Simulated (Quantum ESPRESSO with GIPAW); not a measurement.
# Reading a static ¹⁵N powder pattern: Li₁₄P₂N₆O₃

Li₁₄P₂N₆O₃, trigonal, space group P3̄ (No. 147). GIPAW with PBEsol, as programmed for Quantum ESPRESSO, gave the shielding tensors, after atoms and cell had been relaxed. The plot shows what the N site would give in a powder that doesn't spin, from the shielding tensor alone; couplings to other nuclei are left out, and 1.1 ppm of broadening is added. No reference line is used, so all values count from the isotropic shift.

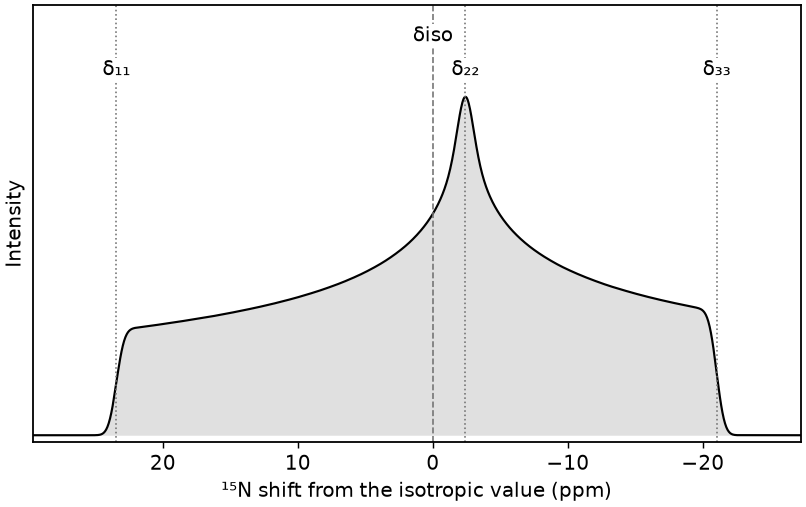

## Read from the plot

1. At which shifts do the tensor's principal values lie?
2. Where would the line stand under fast magic-angle spinning?
3. How large is the span?

## Answers

1. 23.4, −2.4 and −21.0 ppm: the two ends and the peak between them.
2. At zero, their mean.
3. 44.4 ppm.

Each N atom has one P and six Li at 1.63 to 2.11 Å.

Values given without a source come from calculations.

Measured cost of this study's runs, whether or not they are used above (PBEsol, Li14P2N6O3, 25 atoms, k-mesh 3×3×2, cutoff 55 Ry), all on 4 MPI ranks of Arm Neoverse V1, shared host:

| program | run | wall time |
| --- | --- | --- |
| Quantum ESPRESSO's pw.x | SCF | 87 s |
| Quantum ESPRESSO's gipaw.x | NMR shieldings | 28 min |

Each time is that of one step. Some steps read the files of earlier runs, which need not all be listed here.

[This study's Quantum ESPRESSO runs used a patched development version (8.0dev).]
